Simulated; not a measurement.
# C6H17NSi: a spread of methods and bases

How do the results and run time of C6H17NSi respond when the settings are drawn wide?

The runs use an electronic-structure code, Gaussian basis; the settings change from run to run.

**1. The relaxed structure**

An earlier PBE0-D4 in a triple-zeta def2 set relaxation fixed the geometry.

SMILES `CCN([SiH3])C(C)(C)C`, 25 atoms, charge 0, spin multiplicity 1.

Atoms are counted from 1 here; the program's logs count them from 0.

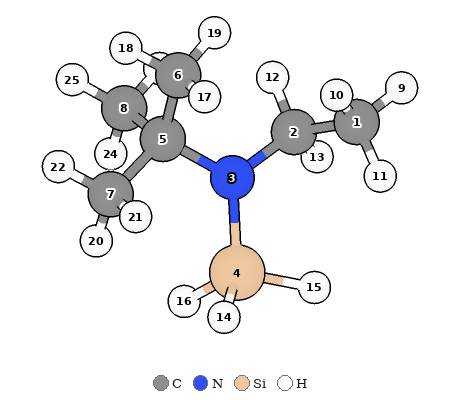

The structure; carbon grey, nitrogen blue, silicon light orange, hydrogen white; atoms are numbered from 1 in the order of the file.

**2. r2SCANh/cc-pVTZ-DK**

Options: coordinates scaled by 1.25, D3(BJ) dispersion.

File in.yaml:

```yaml
crystal:
  periodic: [false, false, false]
  atoms:
    - {symbol: C, position_ang: [-0.349359, -3.168514, 0.964902]}
    - {symbol: C, position_ang: [-1.188022, -1.723840, 0.060887]}
    - {symbol: N, position_ang: [-0.539972, -0.088103, 0.537650]}
    - {symbol: Si, position_ang: [-1.469341, 0.911367, 2.202508]}
    - {symbol: C, position_ang: [0.549021, 0.775609, -0.664973]}
    - {symbol: C, position_ang: [1.991683, -0.352160, -1.209043]}
    - {symbol: C, position_ang: [1.294343, 2.317586, 0.170929]}
    - {symbol: C, position_ang: [-0.451547, 1.332839, -2.198445]}
    - {symbol: H, position_ang: [-0.883908, -4.364193, 0.571692]}
    - {symbol: H, position_ang: [0.992144, -3.194557, 0.718089]}
    - {symbol: H, position_ang: [-0.523634, -3.052018, 2.314784]}
    - {symbol: H, position_ang: [-1.054586, -1.886225, -1.289902]}
    - {symbol: H, position_ang: [-2.536583, -1.780409, 0.295205]}
    - {symbol: H, position_ang: [-0.263697, 1.516480, 3.483168]}
    - {symbol: H, position_ang: [-2.581111, -0.350728, 2.992100]}
    - {symbol: H, position_ang: [-2.515726, 2.385548, 1.724988]}
    - {symbol: H, position_ang: [2.734549, -0.732653, -0.128867]}
    - {symbol: H, position_ang: [2.805992, 0.317339, -2.077477]}
    - {symbol: H, position_ang: [1.552348, -1.476166, -1.845990]}
    - {symbol: H, position_ang: [0.324758, 3.196410, 0.570891]}
    - {symbol: H, position_ang: [2.044390, 1.973445, 1.257938]}
    - {symbol: H, position_ang: [2.096728, 2.981631, -0.710918]}
    - {symbol: H, position_ang: [-1.017819, 0.268906, -2.839911]}
    - {symbol: H, position_ang: [-1.452681, 2.184418, -1.826999]}
    - {symbol: H, position_ang: [0.350280, 1.977862, -3.097454]}
basis:
  gaussian: {orbitals: cc-pVTZ-DK}
hamiltonian: {xc: {name: r2SCANh}, dispersion: d3bj}
```

On the command line:

```sh
dft run in.yaml --threads 4 --pin off --events-out ev --progress --plain --max-ram 46080MiB --backend cuda --devices 0, --max-vram 37GiB
```

Output:

```text
Warning: the engine holds no damping parameters fitted to this dispersion correction and functional, so the run takes those fitted to r2scanh beside the three-body term, which d3bj leaves out (hamiltonian.dispersion, under Limitations)
Functional definition: r2SCANh
  name "r2SCANh"
  cite "Bursch, Neugebauer, Ehlert & Grimme, J. Chem. Phys. 156, 134105 (2022) doi:10.1063/5.0086040"
  cite "Furness, Kaplan, Ning, Perdew & Sun, J. Phys. Chem. Lett. 11, 8208 (2020) doi:10.1021/acs.jpclett.0c02405"
  cite "Furness, Kaplan, Ning, Perdew & Sun, J. Phys. Chem. Lett. 11, 9248 (2020) doi:10.1021/acs.jpclett.0c03077"
  parent r2scan
  parameter a = 0.1
  parameter k0 = 0.174
  parameter k1 = 0.065
  parameter a1 = 4.9479
  exchange = (1 - a)*r2scan_x(k0 = k0, k1 = k1, a1 = a1) + a*exact_x
  correlation = r2scan_c
2457 factors; their error is unknown
mean field evaluation 1: about -15850.8834 eV, gradient 6.5e1 eV
mean field evaluation 2: about -15777.2447 eV, gradient 1.5e2 eV
mean field evaluation 4: about -15861.1453 eV, gradient 1.4e1 eV
mean field evaluation 8: about -15861.8599 eV, gradient 2.6e-1 eV
mean field evaluation 16: about -15861.8181 eV, gradient 1.2e-2 eV
mean field -15861.81814561 eV, -582.9110653246 hartree, gradient 4.4e-5 eV, S^2 0.000000; 0 other end points of the search recorded, 0 dependent functions left out
reference -15861.81816454 eV, -582.9110660204 hartree; 37, 37 occupied and 445, 445 virtual orbitals, 2457 factors
Total energy: -15862.05888088 eV, -582.9199121825 hartree
Relativity: scalar
```

Run time: 5.5 s. Hardware: 1 × H100 (card shared with other runs) with 4 threads of AMD EPYC 7R13, shared host; peak host memory 1.1 GiB.

**3. wB97/def2-SVPD**

Set apart from the defaults: atoms shaken by 0.03 Å, relativity set to none, the search for lower states set to off.

File in.yaml:

```yaml
crystal:
  periodic: [false, false, false]
  atoms:
    - {symbol: C, position_ang: [-0.296225, -2.503517, 0.793938]}
    - {symbol: C, position_ang: [-0.915546, -1.378607, 0.048666]}
    - {symbol: N, position_ang: [-0.483019, -0.061259, 0.487048]}
    - {symbol: Si, position_ang: [-1.255682, 0.726576, 1.843589]}
    - {symbol: C, position_ang: [0.369345, 0.565787, -0.506550]}
    - {symbol: C, position_ang: [1.538438, -0.284148, -0.965780]}
    - {symbol: C, position_ang: [1.051993, 1.839390, 0.214165]}
    - {symbol: C, position_ang: [-0.377053, 1.127263, -1.765593]}
    - {symbol: H, position_ang: [-0.697151, -3.519955, 0.432152]}
    - {symbol: H, position_ang: [0.788946, -2.590004, 0.594536]}
    - {symbol: H, position_ang: [-0.413736, -2.461834, 1.871635]}
    - {symbol: H, position_ang: [-0.862436, -1.540085, -1.054680]}
    - {symbol: H, position_ang: [-2.020175, -1.415915, 0.227624]}
    - {symbol: H, position_ang: [-0.198919, 1.145760, 2.724859]}
    - {symbol: H, position_ang: [-2.097241, -0.289567, 2.356408]}
    - {symbol: H, position_ang: [-2.030922, 1.935760, 1.384425]}
    - {symbol: H, position_ang: [2.211621, -0.591667, -0.074514]}
    - {symbol: H, position_ang: [2.256504, 0.289468, -1.665346]}
    - {symbol: H, position_ang: [1.202846, -1.210655, -1.536476]}
    - {symbol: H, position_ang: [0.227653, 2.547928, 0.483418]}
    - {symbol: H, position_ang: [1.620137, 1.564496, 0.990398]}
    - {symbol: H, position_ang: [1.639982, 2.385479, -0.536720]}
    - {symbol: H, position_ang: [-0.852886, 0.260369, -2.288501]}
    - {symbol: H, position_ang: [-1.125123, 1.781758, -1.473585]}
    - {symbol: H, position_ang: [0.277071, 1.576602, -2.491487]}
basis:
  gaussian: {orbitals: def2-SVPD}
hamiltonian: {xc: {name: wB97}, pseudopotentials: {relativity: none}}
scf: {lower_state_search: off}
output: {forces: true}
```

Same command.

Output, shortened:

```text
Functional definition: wB97
  name "wB97"
  cite "Chai & Head-Gordon, J. Chem. Phys. 128, 084106 (2008) doi:10.1063/1.2834918"
  cite "Becke, J. Chem. Phys. 107, 8554 (1997) doi:10.1063/1.475007"
[...]
  # The coefficients of nought are those of the uniform gas.
[...]
      + integral(e_c_pw_opposite_spin*poly(b97_u_opposite, 1, cos1, cos2, cos3, cos4))
[...]
2505 factors; their error is unknown
1274 factors; integrals over basis functions are off by at most 4.1e-6 eV
[...]
mean field -15857.35933452 eV, -582.7472070396 hartree, gradient 8.9e-6 eV, S^2 0.000000; 0 other end points of the search recorded, 0 dependent functions left out
[...]
reference -15857.35931817 eV, -582.7472064386 hartree; 37, 37 occupied and 263, 263 virtual orbitals, 2505 factors
Total energy: -15857.35931817 eV, -582.7472064386 hartree
[...]
Atom 17 at     2.256504     0.289468    -1.665346 Å, force    -1.222358    -0.613557     0.845093 eV/Å
Atom 18 at     1.202846    -1.210655    -1.536476 Å, force     0.478479     0.839545     0.646198 eV/Å
Atom 19 at     0.227653     2.547928     0.483418 Å, force     0.560836    -0.329021     0.244800 eV/Å
Atom 20 at     1.620137     1.564496     0.990398 Å, force     2.408897    -1.131362     3.520891 eV/Å
Atom 21 at     1.639982     2.385479    -0.536720 Å, force     0.210179    -0.071779     0.051297 eV/Å
Atom 22 at    -0.852886     0.260369    -2.288501 Å, force     0.053110     0.472834     0.158977 eV/Å
Atom 23 at    -1.125123     1.781758    -1.473585 Å, force    -1.846873     1.727442     0.649603 eV/Å
Atom 24 at     0.277071     1.576602    -2.491487 Å, force     0.684181     0.494844    -0.343230 eV/Å
Dipole moment:     0.027246    -0.038675    -0.092239 e Å
Checks for a lower state left out: stability, starts, cluster_reference, orbital_swaps, neighbouring_geometries, increment
```

It took 6.5 s on 1 × H100 (card shared with other runs) with 4 threads of AMD EPYC 7R13, shared host; peak host memory 1 GiB.

Largest force 6.093 eV/Å, dipole 0.50 D.

**4. wB97X-V/def2-TZVPD**

Set apart from the defaults: charge +1, multiplicity 2, atoms shaken by 0.08 Å, high accuracy.

File in.yaml:

```yaml
crystal:
  periodic: [false, false, false]
  atoms:
    - {symbol: C, position_ang: [-0.353534, -2.502619, 0.804649]}
    - {symbol: C, position_ang: [-0.946622, -1.432829, -0.022367]}
    - {symbol: N, position_ang: [-0.510346, -0.078840, 0.486469]}
    - {symbol: Si, position_ang: [-1.178717, 0.831891, 1.684998]}
    - {symbol: C, position_ang: [0.398785, 0.723990, -0.576322]}
    - {symbol: C, position_ang: [1.608908, -0.387535, -0.964987]}
    - {symbol: C, position_ang: [0.967695, 1.746500, 0.226099]}
    - {symbol: C, position_ang: [-0.285815, 1.140068, -1.692299]}
    - {symbol: H, position_ang: [-0.694964, -3.462887, 0.369158]}
    - {symbol: H, position_ang: [0.808890, -2.543312, 0.517123]}
    - {symbol: H, position_ang: [-0.341047, -2.255695, 1.897145]}
    - {symbol: H, position_ang: [-0.830126, -1.529951, -1.065428]}
    - {symbol: H, position_ang: [-2.007225, -1.468837, 0.349471]}
    - {symbol: H, position_ang: [-0.160544, 1.349081, 2.711070]}
    - {symbol: H, position_ang: [-2.059204, -0.214032, 2.461851]}
    - {symbol: H, position_ang: [-1.991890, 1.913381, 1.303891]}
    - {symbol: H, position_ang: [2.202342, -0.534153, -0.097878]}
    - {symbol: H, position_ang: [2.282917, 0.316813, -1.757814]}
    - {symbol: H, position_ang: [1.269959, -1.095132, -1.442889]}
    - {symbol: H, position_ang: [0.223770, 2.535893, 0.421490]}
    - {symbol: H, position_ang: [1.555429, 1.431163, 0.827559]}
    - {symbol: H, position_ang: [1.642261, 2.424218, -0.571781]}
    - {symbol: H, position_ang: [-0.709635, 0.044569, -2.340873]}
    - {symbol: H, position_ang: [-1.241601, 1.728329, -1.470114]}
    - {symbol: H, position_ang: [0.166621, 1.544430, -2.487449]}
basis:
  gaussian: {orbitals: def2-TZVPD}
total_charge: 1
magnetization: {spin_polarized: true, initial_magnetization: 1}
hamiltonian: {xc: {name: wB97X-V}}
accuracy: high
```

Launched as before.

Output, shortened:

```text
Functional definition: wB97X-V
  name "wB97X-V"
  cite "Mardirossian & Head-Gordon, Phys. Chem. Chem. Phys. 16, 9904 (2014) doi:10.1039/C3CP54374A"
  cite "Becke, J. Chem. Phys. 107, 8554 (1997) doi:10.1063/1.475007"
  cite "Vydrov & Van Voorhis, J. Chem. Phys. 133, 244103 (2010) doi:10.1063/1.3521275"
[...]
      + integral(e_c_pw_opposite_spin*poly(b97_u_opposite, cos0, cos1)) + vv10(b, c)
7706 factors; integrals over basis functions are off by at most 6.9e-9 eV
979 factors; integrals over basis functions are off by at most 3.6e-9 eV
[...]
mean field -15853.81354308 eV, -582.6169016074 hartree, gradient 6.3e-8 eV, S^2 0.755937; 0 other end points of the search recorded, 0 dependent functions left out
reference -15853.81354275 eV, -582.6169015954 hartree; 37, 36 occupied and 418, 419 virtual orbitals, 7706 factors
Total energy: -15853.81354275 eV, -582.6169015954 hartree
```

It took 33 s on 1 × H100 (card shared with other runs) with 4 threads of AMD EPYC 7R13, shared host; peak host memory 2.5 GiB.

⟨S²⟩ 0.756.

**5. BHLYP/def2-TZVPP**

Set apart from the defaults: charge +1, multiplicity 2, atoms shaken by 0.08 Å, D4 dispersion.

File in.yaml:

```yaml
crystal:
  periodic: [false, false, false]
  atoms:
    - {symbol: C, position_ang: [-0.334476, -2.613139, 0.829008]}
    - {symbol: C, position_ang: [-0.877506, -1.409626, -0.011031]}
    - {symbol: N, position_ang: [-0.389351, 0.012576, 0.560588]}
    - {symbol: Si, position_ang: [-1.230119, 0.733849, 1.815451]}
    - {symbol: C, position_ang: [0.361324, 0.745416, -0.561326]}
    - {symbol: C, position_ang: [1.602792, -0.164312, -1.034364]}
    - {symbol: C, position_ang: [0.966470, 1.857255, 0.288483]}
    - {symbol: C, position_ang: [-0.278457, 1.097692, -1.727407]}
    - {symbol: H, position_ang: [-0.675896, -3.579962, 0.535210]}
    - {symbol: H, position_ang: [0.824511, -2.696169, 0.554874]}
    - {symbol: H, position_ang: [-0.361380, -2.196373, 1.795355]}
    - {symbol: H, position_ang: [-0.759772, -1.495403, -0.893208]}
    - {symbol: H, position_ang: [-2.251810, -1.417732, 0.162517]}
    - {symbol: H, position_ang: [-0.254911, 1.335280, 2.767148]}
    - {symbol: H, position_ang: [-2.020853, -0.261297, 2.373727]}
    - {symbol: H, position_ang: [-2.094186, 1.859856, 1.348815]}
    - {symbol: H, position_ang: [2.173270, -0.441451, -0.273320]}
    - {symbol: H, position_ang: [2.149015, 0.366020, -1.699296]}
    - {symbol: H, position_ang: [1.229070, -1.186282, -1.510698]}
    - {symbol: H, position_ang: [0.305930, 2.545475, 0.269130]}
    - {symbol: H, position_ang: [1.654327, 1.638825, 0.899911]}
    - {symbol: H, position_ang: [1.628536, 2.298782, -0.590393]}
    - {symbol: H, position_ang: [-0.749565, 0.059571, -2.361582]}
    - {symbol: H, position_ang: [-1.246041, 1.848690, -1.559036]}
    - {symbol: H, position_ang: [0.320359, 1.644726, -2.464386]}
basis:
  gaussian: {orbitals: def2-TZVPP}
total_charge: 1
magnetization: {spin_polarized: true, initial_magnetization: 1}
hamiltonian: {xc: {name: BHLYP}, dispersion: d4}
output: {forces: true}
```

The command is unchanged.

Output, shortened:

```text
Functional definition: BHLYP
  name "BHLYP"
  cite "Becke, J. Chem. Phys. 98, 1372 (1993) doi:10.1063/1.464304"
  cite "Becke, Phys. Rev. A 38, 3098 (1988) doi:10.1103/PhysRevA.38.3098"
  cite "Lee, Yang & Parr, Phys. Rev. B 37, 785 (1988) doi:10.1103/PhysRevB.37.785"
[...]
2808 factors; their error is unknown
[...]
mean field -15851.33023991 eV, -582.5256418990 hartree, gradient 4.6e-5 eV, S^2 0.760430; 0 other end points of the search recorded, 0 dependent functions left out
[...]
reference -15851.33048656 eV, -582.5256509633 hartree; 37, 36 occupied and 460, 461 virtual orbitals, 2808 factors
Total energy: -15852.06305257 eV, -582.5525722679 hartree
Atom 0 at    -0.334476    -2.613139     0.829008 Å, force     3.871744     2.524897    -2.552542 eV/Å
Atom 1 at    -0.877506    -1.409626    -0.011031 Å, force    -5.416985     0.953709    13.549305 eV/Å
[...]
Atom 15 at    -2.094186     1.859856     1.348815 Å, force     0.367452    -0.433111    -0.352599 eV/Å
Atom 16 at     2.173270    -0.441451    -0.273320 Å, force     2.389722    -0.931882     3.306664 eV/Å
Atom 17 at     2.149015     0.366020    -1.699296 Å, force     1.375144     1.495648    -2.059546 eV/Å
Atom 18 at     1.229070    -1.186282    -1.510698 Å, force     0.868691     2.543715     0.733635 eV/Å
Atom 19 at     0.305930     2.545475     0.269130 Å, force    -4.204193     4.968374     1.882476 eV/Å
Atom 20 at     1.654327     1.638825     0.899911 Å, force     3.960977    -1.617674     5.458519 eV/Å
Atom 21 at     1.628536     2.298782    -0.590393 Å, force    -0.841946    -0.303258     1.891447 eV/Å
Atom 22 at    -0.749565     0.059571    -2.361582 Å, force     1.459690     3.428932     1.970034 eV/Å
Atom 23 at    -1.246041     1.848690    -1.559036 Å, force     2.440074    -2.131322    -0.398997 eV/Å
Atom 24 at     0.320359     1.644726    -2.464386 Å, force     0.092434    -0.523912     0.656467 eV/Å
Dipole moment:    -0.090662    -0.160369    -0.090800 e Å
```

It took 9.5 s on 1 × H100 (card shared with other runs) with 4 threads of AMD EPYC 7R13, shared host; peak host memory 1.2 GiB.

Largest force 14.623 eV/Å, ⟨S²⟩ 0.760.

**6. CAM-B3LYP/x2c-TZVPPall**

This run has a point charge of 1.00 e beside it, D4 dispersion.

File in.yaml:

```yaml
crystal:
  periodic: [false, false, false]
  atoms:
    - {symbol: C, position_ang: [-0.279487, -2.534811, 0.771922]}
    - {symbol: C, position_ang: [-0.950418, -1.379072, 0.048710]}
    - {symbol: N, position_ang: [-0.431978, -0.070482, 0.430120]}
    - {symbol: Si, position_ang: [-1.175473, 0.729094, 1.762006]}
    - {symbol: C, position_ang: [0.439216, 0.620488, -0.531978]}
    - {symbol: C, position_ang: [1.593346, -0.281728, -0.967234]}
    - {symbol: C, position_ang: [1.035474, 1.854069, 0.136743]}
    - {symbol: C, position_ang: [-0.361238, 1.066271, -1.758756]}
    - {symbol: H, position_ang: [-0.707126, -3.491355, 0.457354]}
    - {symbol: H, position_ang: [0.793715, -2.555645, 0.574471]}
    - {symbol: H, position_ang: [-0.418907, -2.441614, 1.851827]}
    - {symbol: H, position_ang: [-0.843669, -1.508980, -1.031921]}
    - {symbol: H, position_ang: [-2.029266, -1.424327, 0.236164]}
    - {symbol: H, position_ang: [-0.210958, 1.213184, 2.786535]}
    - {symbol: H, position_ang: [-2.064889, -0.280583, 2.393680]}
    - {symbol: H, position_ang: [-2.012581, 1.908438, 1.379991]}
    - {symbol: H, position_ang: [2.187640, -0.586122, -0.103094]}
    - {symbol: H, position_ang: [2.244794, 0.253871, -1.661982]}
    - {symbol: H, position_ang: [1.241878, -1.180933, -1.476792]}
    - {symbol: H, position_ang: [0.259806, 2.557128, 0.456713]}
    - {symbol: H, position_ang: [1.635512, 1.578756, 1.006350]}
    - {symbol: H, position_ang: [1.677383, 2.385305, -0.568735]}
    - {symbol: H, position_ang: [-0.814255, 0.215125, -2.271929]}
    - {symbol: H, position_ang: [-1.162144, 1.747534, -1.461599]}
    - {symbol: H, position_ang: [0.280224, 1.582290, -2.477963]}
basis:
  gaussian: {orbitals: x2c-TZVPPall, point_charges: [{charge: 1.00, position_ang: [7.045, -0.545, 0.127]}]}
hamiltonian: {xc: {name: CAM-B3LYP}, dispersion: d4}
output: {forces: true}
```

The command is unchanged.

Output, shortened:

```text
Functional definition: CAM-B3LYP
  name "CAM-B3LYP"
  cite "Yanai, Tew & Handy, Chem. Phys. Lett. 393, 51 (2004) doi:10.1016/j.cplett.2004.06.011"
  cite "Iikura, Tsuneda, Yanai & Hirao, J. Chem. Phys. 115, 3540 (2001) doi:10.1063/1.1383587"
  cite "Becke, Phys. Rev. A 38, 3098 (1988) doi:10.1103/PhysRevA.38.3098"
  cite "Lee, Yang & Parr, Phys. Rev. B 37, 785 (1988) doi:10.1103/PhysRevB.37.785"
  cite "Vosko, Wilk & Nusair, Can. J. Phys. 58, 1200 (1980) doi:10.1139/p80-159"
[...]
  # Exact exchange under (alpha + beta erf(omega r))/r, Becke's under what is left of 1/r.
[...]
2540 factors; their error is unknown
693 factors; integrals over basis functions are off by at most 1.1e-5 eV
[...]
mean field -15886.36045901 eV, -583.8129787067 hartree, gradient 2.2e-5 eV, S^2 0.000000; 0 other end points of the search recorded, 0 dependent functions left out
[...]
Atom 15 at    -2.012581     1.908438     1.379991 Å, force     0.153742    -0.156052     0.016477 eV/Å
Atom 16 at     2.187640    -0.586122    -0.103094 Å, force    -0.069076    -0.009444     0.010181 eV/Å
Atom 17 at     2.244794     0.253871    -1.661982 Å, force    -0.064079    -0.006797     0.001362 eV/Å
Atom 18 at     1.241878    -1.180933    -1.476792 Å, force     0.057960     0.091054     0.067669 eV/Å
Atom 19 at     0.259806     2.557128     0.456713 Å, force     0.141356    -0.085198    -0.041699 eV/Å
Atom 20 at     1.635512     1.578756     1.006350 Å, force    -0.073270     0.028863    -0.037571 eV/Å
Atom 21 at     1.677383     2.385305    -0.568735 Å, force    -0.067315    -0.017933     0.038785 eV/Å
Atom 22 at    -0.814255     0.215125    -2.271929 Å, force     0.040442     0.104101     0.054480 eV/Å
Atom 23 at    -1.162144     1.747534    -1.461599 Å, force     0.093949    -0.079577    -0.035996 eV/Å
Atom 24 at     0.280224     1.582290    -2.477963 Å, force    -0.072171    -0.030911     0.049886 eV/Å
Dipole moment:    -0.163677    -0.032455    -0.233254 e Å
```

Run time: 6 s. Hardware: 1 × H100 (card shared with other runs) with 4 threads of AMD EPYC 7R13, shared host; peak host memory 1.2 GiB.

Largest force 0.403 eV/Å, dipole 1.38 D.

**7. CCSD(T)/def2-SVP**

This run has 4 DIIS vectors.

Changes to in.yaml since step 6:

```diff
@@ -29,4 +29,4 @@
 basis:
-  gaussian: {orbitals: x2c-TZVPPall, point_charges: [{charge: 1.00, position_ang: [7.045, -0.545, 0.127]}]}
-hamiltonian: {xc: {name: CAM-B3LYP}, dispersion: d4}
-output: {forces: true}
+  gaussian: {orbitals: def2-SVP}
+hamiltonian: {xc: {name: HF}}
+correlation: {method: ccsd_t, diis_vectors: 4}
```

The command is unchanged.

Output, shortened:

```text
Functional definition: HF
  name "HF"
  cite "Fock, Z. Phys. 61, 126 (1930) doi:10.1007/BF01340294"
  parent pbe
[...]
2057 factors; integrals over basis functions are off by at most 1.5e-3 eV
[...]
mean field -15787.79217481 eV, -580.1906610745 hartree, gradient 1.4e-6 eV, S^2 0.000000; 0 other end points of the search recorded, 0 dependent functions left out
12 core orbitals not correlated: weight in the atoms' cores, before any rotation towards them, 1.000 or more for the frozen orbitals, at most 0.000 for the correlated occupied ones
reference -15787.79217481 eV, -580.1906610745 hartree; 25, 25 occupied and 164, 164 virtual orbitals, 2057 factors
second order -31.32923031 eV of doubles, -0.00000000 eV of singles
cycle   1  -33.20150518 eV  change    -1.9e0 eV  update   1.2e-1
[...]
cycle  11  -34.25595650 eV  change   -1.2e-5 eV  update   3.3e-6
perturbative correction -1.05060551 eV, -0.0386090403 hartree
Total energy: -15823.09873682 eV, -581.4881532965 hartree
```

Wall time 2.9 s (1 × H100 (card shared with other runs) with 4 threads of AMD EPYC 7R13, shared host); peak host memory 0.85 GiB.

T1 0.009.

(Continued in part 2 of 2.)
